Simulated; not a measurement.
# CH6InNO: single points with varied inputs

Aim: run CH6InNO under a spread of inputs, and see what each costs and gives.

Computed with an electronic-structure code, Gaussian basis. Level: the settings change from run to run.

1 further run of the same task is left out (for a known fault of the program). Runs told in other sessions of the task aren't counted.

## (1) The geometry

The geometry comes from an earlier relaxation with PBE0-D4 in a triple-zeta def2 set; it is a stationary point, not always the lowest conformer. In takes a core potential in def2 sets; no spin-orbit term is included.

SMILES `C[O][InH][NH2]`, 10 atoms, charge 0, spin multiplicity 1.

Atoms are counted from 1 here; the program's logs count them from 0.

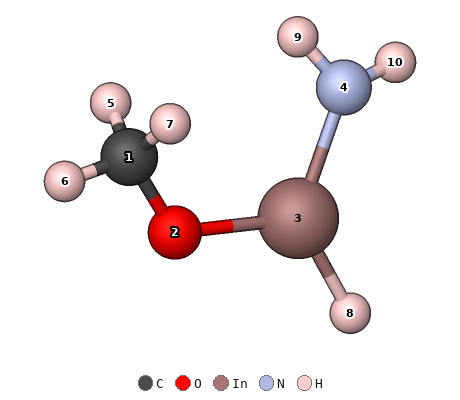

The structure; carbon dark grey, oxygen red, indium brown, nitrogen light blue, hydrogen pink; atoms are numbered from 1 in the order of the file.

As a file:

```xyz
10
CH6InNO
C    -1.2748   -0.2414    1.0835
O     0.0795   -0.2301    1.4317
In    1.5000    0.0813    0.0737
N     0.6697    0.4557   -1.7168
H    -1.5326   -1.0614    0.3958
H    -1.8754   -0.3809    1.9900
H    -1.6061    0.6971    0.6145
H     3.1145    0.1186    0.5770
H    -0.2834    0.1728   -1.8842
H     1.2085    0.3882   -2.5653
```

## (2) B97/def2-TZVPD

This run has multiplicity 3, coordinates scaled by 0.96.

The input, in.yaml:

```yaml
crystal:
  periodic: [false, false, false]
  atoms:
    - {symbol: C, position_ang: [-1.223816, -0.231722, 1.040171]}
    - {symbol: O, position_ang: [0.076358, -0.220921, 1.374452]}
    - {symbol: In, position_ang: [1.439987, 0.078073, 0.070752]}
    - {symbol: N, position_ang: [0.642915, 0.437515, -1.648085]}
    - {symbol: H, position_ang: [-1.471252, -1.018930, 0.379963]}
    - {symbol: H, position_ang: [-1.800392, -0.365627, 1.910437]}
    - {symbol: H, position_ang: [-1.541873, 0.669211, 0.589965]}
    - {symbol: H, position_ang: [2.989910, 0.113830, 0.553958]}
    - {symbol: H, position_ang: [-0.272030, 0.165895, -1.808876]}
    - {symbol: H, position_ang: [1.160194, 0.372675, -2.462728]}
basis:
  gaussian: {orbitals: def2-TZVPD}
magnetization: {spin_polarized: true, initial_magnetization: 2}
hamiltonian: {xc: {name: B97}}
output: {forces: true}
```

The run is started by

```console
> dft run in.yaml --threads 4 --pin off --events-out ev --progress --plain --max-ram 10444MiB
```

Output (excerpt; [...] marks lines left out):

```text
Functional definition: B97
  name "B97"
  cite "Becke, J. Chem. Phys. 107, 8554 (1997) doi:10.1063/1.475007"
[...]
      + integral(e_c_pw_opposite_spin*poly(b97_u_opposite, cos0, cos1, cos2))
1349 factors; their error is unknown
[...]
mean field -9841.27928541 eV, -361.6603430802 hartree, gradient 9.4e-6 eV, S^2 2.007608; 7 other end points of the search recorded, 0 dependent functions left out
[...]
reference -9841.27936874 eV, -361.6603461426 hartree; 25, 23 occupied and 199, 201 virtual orbitals, 1349 factors
Total energy: -9841.27936874 eV, -361.6603461426 hartree
Atom 0 at    -1.223816    -0.231722     1.040171 Å, force    -0.572081     0.538245     0.719770 eV/Å
Atom 1 at     0.076358    -0.220921     1.374452 Å, force    -0.732861    -0.239057     2.281604 eV/Å
Atom 2 at     1.439987     0.078073     0.070752 Å, force     4.072062    -2.075896     0.851836 eV/Å
Atom 3 at     0.642915     0.437515    -1.648085 Å, force    -1.004777     2.159736    -1.006041 eV/Å
Atom 4 at    -1.471252    -1.018930     0.379963 Å, force    -0.249218    -1.433785    -1.072728 eV/Å
Atom 5 at    -1.800392    -0.365627     1.910437 Å, force    -1.079999    -0.353045     1.351108 eV/Å
Atom 6 at    -1.541873     0.669211     0.589965 Å, force    -0.531025     1.396783    -0.847588 eV/Å
Atom 7 at     2.989910     0.113830     0.553958 Å, force     1.103265     0.808453     0.477524 eV/Å
Atom 8 at    -0.272030     0.165895    -1.808876 Å, force    -2.311305    -0.624184    -0.621186 eV/Å
Atom 9 at     1.160194     0.372675    -2.462728 Å, force     1.305939    -0.177251    -2.134298 eV/Å
Dipole moment:    -0.676666     0.570439    -0.394724 e Å
```

Run time: 10 s. Hardware: 4 threads of AMD EPYC 9R45, shared host; peak memory 0.89 GiB.

Largest force 4.649 eV/Å, dipole 4.65 D, ⟨S²⟩ 2.008.

## (3) PBEsol/def2-TZVPP

Options: the search for lower states set to light.

The input, in.yaml:

```yaml
crystal:
  periodic: [false, false, false]
  atoms:
    - {symbol: C, position_ang: [-1.274808, -0.241377, 1.083512]}
    - {symbol: O, position_ang: [0.079539, -0.230126, 1.431721]}
    - {symbol: In, position_ang: [1.499986, 0.081326, 0.073700]}
    - {symbol: N, position_ang: [0.669703, 0.455745, -1.716755]}
    - {symbol: H, position_ang: [-1.532555, -1.061385, 0.395795]}
    - {symbol: H, position_ang: [-1.875409, -0.380861, 1.990039]}
    - {symbol: H, position_ang: [-1.606117, 0.697095, 0.614547]}
    - {symbol: H, position_ang: [3.114490, 0.118573, 0.577040]}
    - {symbol: H, position_ang: [-0.283365, 0.172808, -1.884246]}
    - {symbol: H, position_ang: [1.208535, 0.388203, -2.565342]}
basis:
  gaussian: {orbitals: def2-TZVPP}
hamiltonian: {xc: {name: PBEsol}}
scf: {lower_state_search: light}
output: {forces: true}
```

Launched as before.

Output (excerpt; [...] marks lines left out):

```text
Functional definition: PBEsol
  name "PBEsol"
  cite "Perdew et al., Phys. Rev. Lett. 100, 136406 (2008) doi:10.1103/PhysRevLett.100.136406"
  cite "Perdew, Burke & Ernzerhof, Phys. Rev. Lett. 77, 3865 (1996) doi:10.1103/PhysRevLett.77.3865"
  parent pbesol
[...]
1228 factors; their error is unknown
[...]
mean field -9818.59006647 eV, -360.8265296632 hartree, gradient 2.9e-5 eV, S^2 0.000000; 0 other end points of the search recorded, 0 dependent functions left out
[...]
reference -9818.59012707 eV, -360.8265318905 hartree; 24, 24 occupied and 203, 203 virtual orbitals, 1228 factors
Total energy: -9818.59012707 eV, -360.8265318905 hartree
Atom 0 at    -1.274808    -0.241377     1.083512 Å, force     0.112158     0.017854    -0.087155 eV/Å
Atom 1 at     0.079539    -0.230126     1.431721 Å, force     0.194782    -0.020890     0.242127 eV/Å
Atom 2 at     1.499986     0.081326     0.073700 Å, force     0.116475    -0.021075    -0.092585 eV/Å
Atom 3 at     0.669703     0.455745    -1.716755 Å, force     0.122371     0.193077     0.388417 eV/Å
Atom 4 at    -1.532555    -1.061385     0.395795 Å, force    -0.096008    -0.235470    -0.195977 eV/Å
Atom 5 at    -1.875409    -0.380861     1.990039 Å, force    -0.170369    -0.042133     0.276415 eV/Å
Atom 6 at    -1.606117     0.697095     0.614547 Å, force    -0.118687     0.268317    -0.134229 eV/Å
Atom 7 at     3.114490     0.118573     0.577040 Å, force     0.002503     0.010397     0.016622 eV/Å
Atom 8 at    -0.283365     0.172808    -1.884246 Å, force    -0.439323    -0.133998    -0.046141 eV/Å
Atom 9 at     1.208535     0.388203    -2.565342 Å, force     0.276098    -0.036078    -0.367492 eV/Å
Dipole moment:     0.085066    -0.061466    -0.407565 e Å
```

It took 0.9 s on 4 threads of AMD EPYC 9R45, shared host; peak memory 0.28 GiB.

Largest force 0.462 eV/Å, dipole 2.02 D.

## (4) B97M-V/ANO-RCC-VTZP

Set apart from the defaults: charge +1, multiplicity 2, a point charge of 2.00 e beside it, high accuracy.

in.yaml, as its differences from that of step 3:

```diff
@@ -14,5 +14,6 @@
 basis:
-  gaussian: {orbitals: def2-TZVPP}
-hamiltonian: {xc: {name: PBEsol}}
-scf: {lower_state_search: light}
-output: {forces: true}
+  gaussian: {orbitals: ANO-RCC-VTZP, point_charges: [{charge: 2.00, position_ang: [6.938, 0.218, 0.750]}]}
+total_charge: 1
+magnetization: {spin_polarized: true, initial_magnetization: 1}
+hamiltonian: {xc: {name: B97M-V}}
+accuracy: high
```

The command is unchanged.

Output (excerpt; [...] marks lines left out):

```text
Functional definition: B97M-V
  name "B97M-V"
  cite "Mardirossian & Head-Gordon, J. Chem. Phys. 142, 074111 (2015) doi:10.1063/1.4907719"
  cite "Becke, J. Chem. Phys. 107, 8554 (1997) doi:10.1063/1.475007"
  cite "Vydrov & Van Voorhis, J. Chem. Phys. 133, 244103 (2010) doi:10.1063/1.3521275"
  # Of w^i u^j: cxij and so on, Table III.
[...]
  gx(w, u) = cx00 + cx01*u + cx02*u^2 + (cx10 + cx11*u)*w
  gss(w, u) = css00 + css02*u^2 + css10*w + (css32*w^3 + css42*w^4)*u^2
  gos(w, u) = cos00 + cos01*u + cos03*u^3 + cos10*w + cos32*w^3*u^2
[...]
      + integral(e_c_pw_mod_opposite_spin*gos(b97_w_opposite, b97_u_opposite)) + vv10(b, c)
4676 factors; integrals over basis functions are off by at most 4.9e-9 eV
[...]
mean field -164661.89991141 eV, -6051.2132098997 hartree, gradient 8.6e-8 eV, S^2 0.769433; 4 other end points of the search recorded, 0 dependent functions left out
reference -164661.89992966 eV, -6051.2132105706 hartree; 38, 37 occupied and 204, 205 virtual orbitals, 4676 factors
Total energy: -164661.89992966 eV, -6051.2132105706 hartree
Relativity: scalar
```

It took 86 s on 4 threads of AMD EPYC 9R45, shared host; peak memory 3 GiB.

⟨S²⟩ 0.769.

## (5) SPW92/def2-TZVPD

This run has density fitting with def2-universal-jkfit, high accuracy.

in.yaml, as its differences from that of step 4:

```diff
@@ -14,6 +14,5 @@
 basis:
-  gaussian: {orbitals: ANO-RCC-VTZP, point_charges: [{charge: 2.00, position_ang: [6.938, 0.218, 0.750]}]}
-total_charge: 1
-magnetization: {spin_polarized: true, initial_magnetization: 1}
-hamiltonian: {xc: {name: B97M-V}}
+  gaussian: {orbitals: def2-TZVPD, fitting: {mean_field: def2-universal-jkfit}}
+hamiltonian: {xc: {name: SPW92}}
 accuracy: high
+output: {forces: true}
```

Same command.

Output (excerpt; [...] marks lines left out):

```text
Functional definition: SPW92
  name "SPW92"
  cite "Dirac, Proc. Camb. Phil. Soc. 26, 376 (1930) doi:10.1017/S0305004100016108"
  cite "Slater, Phys. Rev. 81, 385 (1951) doi:10.1103/PhysRev.81.385"
  cite "Perdew & Wang, Phys. Rev. B 45, 13244 (1992) doi:10.1103/PhysRevB.45.13244"
[...]
555 factors; integrals over basis functions are off by at most 8.8e-1 eV
[...]
mean field -9801.39937630 eV, -360.1947834520 hartree, gradient 4.1e-8 eV, S^2 0.000000; 0 other end points of the search recorded, 0 dependent functions left out
[...]
reference -9801.39938201 eV, -360.1947836617 hartree; 24, 24 occupied and 200, 200 virtual orbitals, 555 factors
Total energy: -9801.39938201 eV, -360.1947836617 hartree
Atom 0 at    -1.274808    -0.241377     1.083512 Å, force     0.424711     0.020223    -0.028982 eV/Å
Atom 1 at     0.079539    -0.230126     1.431721 Å, force     0.058962     0.025640    -0.073032 eV/Å
Atom 2 at     1.499986     0.081326     0.073700 Å, force    -0.116647     0.001451    -0.103554 eV/Å
Atom 3 at     0.669703     0.455745    -1.716755 Å, force     0.226943     0.102166     0.684964 eV/Å
Atom 4 at    -1.532555    -1.061385     0.395795 Å, force    -0.068578    -0.234870    -0.191659 eV/Å
Atom 5 at    -1.875409    -0.380861     1.990039 Å, force    -0.154456    -0.040714     0.271519 eV/Å
Atom 6 at    -1.606117     0.697095     0.614547 Å, force    -0.090931     0.272850    -0.133058 eV/Å
Atom 7 at     3.114490     0.118573     0.577040 Å, force    -0.090597     0.004138    -0.007378 eV/Å
Atom 8 at    -0.283365     0.172808    -1.884246 Å, force    -0.513959    -0.132077    -0.024087 eV/Å
Atom 9 at     1.208535     0.388203    -2.565342 Å, force     0.324553    -0.018808    -0.394733 eV/Å
Dipole moment:     0.101714    -0.060202    -0.396754 e Å
```

Wall time 1 s (4 threads of AMD EPYC 9R45, shared host); peak memory 0.33 GiB.

Largest force 0.729 eV/Å, dipole 1.99 D.

[end of part 1 of 2]
